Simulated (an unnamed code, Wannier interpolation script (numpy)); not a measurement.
# Strain and the Hall conductivities of LaP, part 2 of 2

Aim: follow the Hall conductivities of LaP as the cell is strained.

unnamed code; PBE, plane waves, spinors with spin–orbit coupling; Wannier interpolation.

So far, spin Hall conductivity: step 4 (interpolation on dense meshes) -48; step 7 (Berry-phase sums) -295.

### 8. Self-consistent run, the unnamed code

Level of this step: PBE plane-wave DFT on spinors with spin-orbit coupling, PAW potentials (unnamed code).

The cell is changed (volume strain -0.030, counted from the unstrained cell), and the chain is run anew.

The cell differs from the one that the last finished run ended in (a 4.358 → 4.217 Å, b 4.358 → 4.217 Å, c 4.099 → 4.217 Å, α 61.9 → 60.0°, β 61.9 → 60.0°, γ 56.1 → 60.0°).

The input, input.yaml:

```yaml
crystal:
  lattice:
    - [0.0, 2.98206863, 2.98206863]
    - [2.98206863, 0.0, 2.98206863]
    - [2.98206863, 2.98206863, 0.0]
  atoms:
    - { symbol: La, position: [0.0, 0.0, 0.0] }
    - { symbol: P, position: [0.5, 0.5, 0.5] }
kpoints:
  mp_grid: { grid: [6, 6, 6] }
  band_path:
    path:
      - [0.0, 0.0, 0.0]
      - [0.5, 0.0, 0.5]
      - [0.625, 0.25, 0.625]
      - [0.375, 0.375, 0.75]
      - [0.0, 0.0, 0.0]
      - [0.5, 0.5, 0.5]
    npoints: 15
scf:
  occupations: { method: fermi_dirac, width: 0.05 }
  n_extra_bands: 34
  max_iter: 120
hamiltonian:
  xc: pbe
magnetization:
  noncollinear: true
  spin_orbit: true
output:
  write_bands: true
  eigenvalues: true
checkpoint:
  write: ck
```

Launch:

```console
dft run input.yaml --threads 4 --pin off --max-ram 9216MiB --backend cpu --events-out ev --progress --plain --runs-dir out
```

Numbers of over 12 decimals in the logs are rounded to 6 here.

What it wrote:

```text
[...]
Crystal: 2 atoms, lattice volume = 53.037 Å³
Basis set: ecut = 420 eV, 1037 PW (Γ)
Bands: 50, of which v1, the nominal top of the filled ones, is band 16 counted from 1 (15 counted from 0)
Symmetry: 48 space group operations + 48 with time reversal
[...]
k-points: 16 of 216
Projection manifold: j_resolved (fully-relativistic pseudo-atomic orbitals)
[...]
k-point 0: bands = [... 12 lower, 9.4659, 9.4659, 9.4659, 9.4659, 11.0960, 11.0960, 11.0960, 11.0960, ... 30 higher]
  k-point 1: bands = [... 12 lower, 8.7302, 8.7302, 8.7604, 8.7604, 11.1578, 11.1578, 11.4678, 11.4678, ... 30 higher]
  k-point 2: bands = [... 12 lower, 7.9092, 7.9092, 7.9167, 7.9167, 11.5239, 11.5239, 12.0313, 12.0313, ... 30 higher]
  k-point 15: bands = [... 12 lower, 8.3326, 8.3326, 8.5543, 8.5543, 10.7752, 10.7752, 12.1107, 12.1107, ... 30 higher]
[key lines of the parts left out:]
SCF converged after 7 iterations
Magnetization: |M| = 0.0000 μB,  M = (+0.0000, +0.0000, +0.0000) μB
Free energy (F): -7014.247411 eV
Fermi energy:    9.387022 eV
```

Wall time 5.2 s (4 threads of Intel Xeon Platinum 8488C (Sapphire Rapids), shared host); peak memory 0.61 GiB; 19 s of CPU time.

This step gave:

| Quantity | Value |
| --- | --- |
| Fermi energy | 9.387 eV |

The run, held to time reversal, converged; its Fermi energy lies at 9.39 eV on this program's zero.

### 9. Overlaps and projections

The Wannier step is made anew for this run.

Trial orbitals: La 6s, La 6p, La 5d, La 4f, P 3s and P 3p (40 spinor functions). The windows are counted from the Fermi energy of the run before: outer to 28.0 eV above it, frozen to 3.0 eV.

input.yaml, the sections that differ from step 8:

```yaml
kpoints:
  mp_grid: { grid: [6, 6, 6] }
checkpoint:
  read: ck
output:
  wannier:
    kmesh: [4, 4, 4]
    projections:
      - { species: La, l: s, shell: 6 }
      - { species: La, l: p, shell: 6 }
      - { species: La, l: d, shell: 5 }
      - { species: La, l: f, shell: 4 }
      - { species: P, l: s, shell: 3 }
      - { species: P, l: p, shell: 3 }
    seedname: w
    disentanglement: { window: [-0.04, 37.36], frozen_window: [-0.04, 12.39] }
# crystal, scf, hamiltonian, magnetization: as in step 8
```

What it wrote:

```text
[...]
Crystal: 2 atoms, lattice volume = 53.037 Å³
Basis set: ecut = 420 eV, 1037 PW (Γ)
Bands: 50, of which v1, the nominal top of the filled ones, is band 16 counted from 1 (15 counted from 0)
Symmetry: 48 space group operations + 48 with time reversal
[...]
k-points: 16 of 216
Projection manifold: j_resolved (fully-relativistic pseudo-atomic orbitals)
[...]
k-point 0: bands = [... 12 lower, 9.4659, 9.4659, 9.4659, 9.4659, 11.0960, 11.0960, 11.0960, 11.0960, ... 30 higher]
  k-point 1: bands = [... 12 lower, 8.7302, 8.7302, 8.7604, 8.7604, 11.1577, 11.1577, 11.4678, 11.4678, ... 30 higher]
  k-point 2: bands = [... 12 lower, 7.9092, 7.9092, 7.9167, 7.9167, 11.5239, 11.5239, 12.0313, 12.0313, ... 30 higher]
  k-point 15: bands = [... 12 lower, 8.3326, 8.3326, 8.5543, 8.5543, 10.7752, 10.7752, 12.1107, 12.1107, ... 30 higher]
[key lines of the parts left out:]
SCF converged after 2 iterations
Magnetization: |M| = 0.0000 μB,  M = (+0.0000, +0.0000, +0.0000) μB
Free energy (F): -7014.247411 eV
Fermi energy:    9.387020 eV
```

Wall time 6.8 s (4 threads); peak memory 0.68 GiB; 19 s of CPU time.

The run warns that some states missed the solver's threshold; the test on the path below shows whether that reached the model.

The run wrote the overlaps, projections and energies for the next step.

### 10. Berry-phase sums

The script again builds its own model from the overlaps and sums it.

The input, berry.in:

```
seed = w
model = projections
fermi_energy = 9.38702
temperature = 300
threads = 4
electrons = 8
meshes = 24 24 24  48 48 48  72 72 72
reduce_mesh = true
outer_window = -0.04 36.40
frozen_window = -0.04 12.39
subspace_iterations = 15
spread_steps = 150
start = atomic
broadening = 0.1
bands_file = bands.tsv
path = 0 0 0  0.5 0 0.5  0.625 0.25 0.625  0.375 0.375 0.75  0 0 0  0.5 0.5 0.5
check_window = 1.5
```

Launch:

```console
python berry.py berry.in
```

What it wrote:

```text
Wannier interpolation of Berry-phase quantities

 bands 84, functions 40, k-points 64 (4 4 4), neighbours 8
 states in the outer window: 66 to 74; frozen: 14 to 20
 subspace: Omega_I = 40.7596 A^2 after 15 iterations; least singular value of the projections 6.23e-02; spread descent 23 steps; share on the trial orbitals 0.9864
 total spread 68.8788 A^2
   n      centre (A)                     spread (A^2)
   1    0.0000    0.0000    0.0000     3.2471
   2    0.0000    0.0000    0.0000     3.2471
   3    0.0000    0.0000    0.0000     3.6503
   4    0.0000    0.0000    0.0000     3.6503
   5    0.0000    0.0000    0.0000     3.6503
   6    0.0000    0.0000    0.0000     3.6503
[...]
sums are averaged over 96 operations of the point group (48 with time reversal)
 Fermi level of the model for 8 electrons at 300 K: 9.3974 eV (+10 meV from the typed one)

 bands on the path within 1.5 eV of the Fermi level: miss against the run's own, r.m.s. 23.1 meV, largest 111 meV (810 levels)
 model ready after 9 s

 anomalous Hall conductivity at the Fermi level (S/cm)
   mesh            T = 0: yz          zx          xy    |  T: yz          zx          xy       seconds   points summed
   24   24   24          0.0         0.0         0.0  |         0.0         0.0         0.0      14.0     13824
   48   48   48          0.0         0.0         0.0  |         0.0         0.0         0.0       4.8      4608
   72   72   72          0.0         0.0         0.0  |         0.0         0.0         0.0      12.5     12480
 mesh 24 24 24: spin Hall z:xy x:yz y:zx    -109.6    -109.6    -109.6; orbital    -364.3    -364.3    -364.3; Nernst   0.000   0.000   0.000
 mesh 48 48 48: spin Hall z:xy x:yz y:zx    -106.9    -106.9    -106.9; orbital    -372.7    -372.7    -372.7; Nernst   0.000   0.000   0.000
 mesh 72 72 72: spin Hall z:xy x:yz y:zx    -108.2    -108.2    -108.2; orbital    -374.6    -374.6    -374.6; Nernst   0.000   0.000   0.000
 largest part removed by the averaging on the shifted mesh 24 24 24 (noise of model and mesh): ahc 0, shc 1, ohc 12

 at the Fermi level, T = 300 K: states below 8.000, density of states 0.158 /eV a cell
[...]
plasma energies xx yy zz (eV):    0.943    0.943    0.943
[...]
spin Hall conductivity ((hbar/e) S/cm); rows current, columns field
   x         0.0        0.0        0.0
             0.0        0.0     -108.2
             0.0      108.2        0.0
   y         0.0        0.0      108.2
             0.0        0.0        0.0
          -108.2        0.0        0.0
   z         0.0     -108.2        0.0
           108.2        0.0        0.0
             0.0        0.0        0.0
 orbital (atom-centred) Hall conductivity ((hbar/e) S/cm); rows current, columns field
   x         0.0        0.0        0.0
             0.0        0.0     -374.6
             0.0      374.6        0.0
   y         0.0        0.0      374.6
             0.0        0.0        0.0
          -374.6        0.0        0.0
   z         0.0     -374.6        0.0
           374.6        0.0        0.0
             0.0        0.0        0.0
[...]
done after 41 s
```

Elapsed: 41 s, on 4 threads; peak memory 0.43 GiB.

The model follows the run's bands within 1.5 eV of the Fermi energy to 23 meV r.m.s. and 111 meV at worst, inside the 50 and 400 meV that were set as limits.

On the meshes from coarse to fine the spin Hall component z:xy at 300 K reads -110, -107 and -108 (hbar/e) S/cm. The last step changes it by about 1 %, so at the Fermi energy the sum has settled for this model.

### 11. Side by side

| run | spin Hall conductivity ((hbar/e) S/cm) | miss along the path near the Fermi energy, r.m.s. (eV) | core-minutes |
| --- | --- | --- | --- |
| unstrained | -48 | 0.0203 | 4.6 |
| axial strain +0.080 | -295 | 0.0164 | 5.4 |
| volume strain -0.030 | -108 | 0.0231 | 3.5 |

The runs together, line z:xy. Table of spin Hall conductivity, z:xy by shift of the Fermi energy, zero at the neutral filling; values in (hbar/e) S/cm:

| shift of the Fermi energy (eV) | unstrained | axial strain +0.080 | volume strain -0.030 |
| --- | --- | --- | --- |
| -1.4 | 310 | 366 | 320 |
| -1.2 | 667 | 474 | 638 |
| -1.0 | 608 | 620 | 756 |
| -0.8 | 317 | 714 | 386 |
| -0.6 | 314 | 475 | 346 |
| -0.4 | 113 | 249 | 132 |
| -0.2 | -45.3 | -17.6 | -94 |
| 0.0 | -47.9 | -295 | -108 |
| 0.2 | -35.2 | -84.2 | -44.9 |
| 0.4 | -25.5 | -40.8 | -28.1 |
| 0.6 | -21.2 | -28.4 | -21.5 |
| 0.8 | -19.9 | -26.3 | -18.9 |
| 1.0 | -20.9 | -30 | -18.8 |
| 1.2 | -24.4 | -37.8 | -21.1 |
| 1.4 | -31.8 | -47.6 | -26.7 |

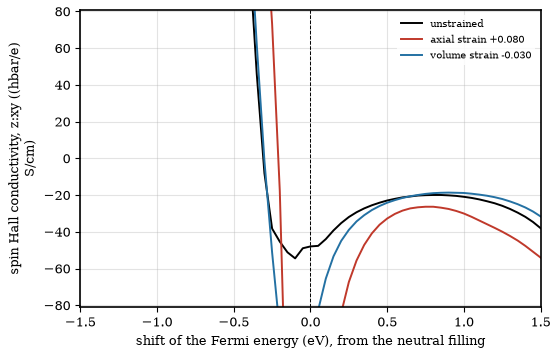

Spin Hall conductivity, z:xy, plotted against shift of the Fermi energy.

The three components z:xy, x:yz and y:zx, in (ħ/e) S/cm:

| run | z:xy | x:yz | y:zx |
| --- | --- | --- | --- |
| unstrained | -48 | -48 | -48 |
| axial strain +0.080 | -295 | -73 | -75 |
| volume strain -0.030 | -108 | -108 | -108 |

### 12. Summary of results

```
spin Hall conductivity z:xy, unstrained           : -48 (hbar/e) S/cm
spin Hall conductivity z:xy, axial strain +0.080  : -295 (hbar/e) S/cm
spin Hall conductivity z:xy, volume strain -0.030 : -108 (hbar/e) S/cm
```

The component that moves most, z:xy, spans -295 to -48 (ħ/e) S/cm over the 3 runs whose values stand. Atoms moved with the cell and were not relaxed. Axial strain changes the main axis by the stated share at fixed volume. Only the intrinsic part is computed; wherever there are carriers, scattering adds side-jump and skew parts of either sign.

[Logs and program files are shortened in this print: banners, set-up blocks, solver, clock and traceback lines can be left out without a mark of their own.]

[Logs are printed without paths, hosts, clocks, repeated set-up lines and the standing remarks that a program may print on its own settings, such as how far it seeks lower states.]

[Hosts, paths, dates, database ids (printed as entryN), source tags and the programs' standing remarks are cut or masked in the printed files.]

[Where a cell is said to come from a database of computed structures, the database is the Materials Project.]

[Lattice constants of own cells that a recipe calls measured were typed without a cited source.]
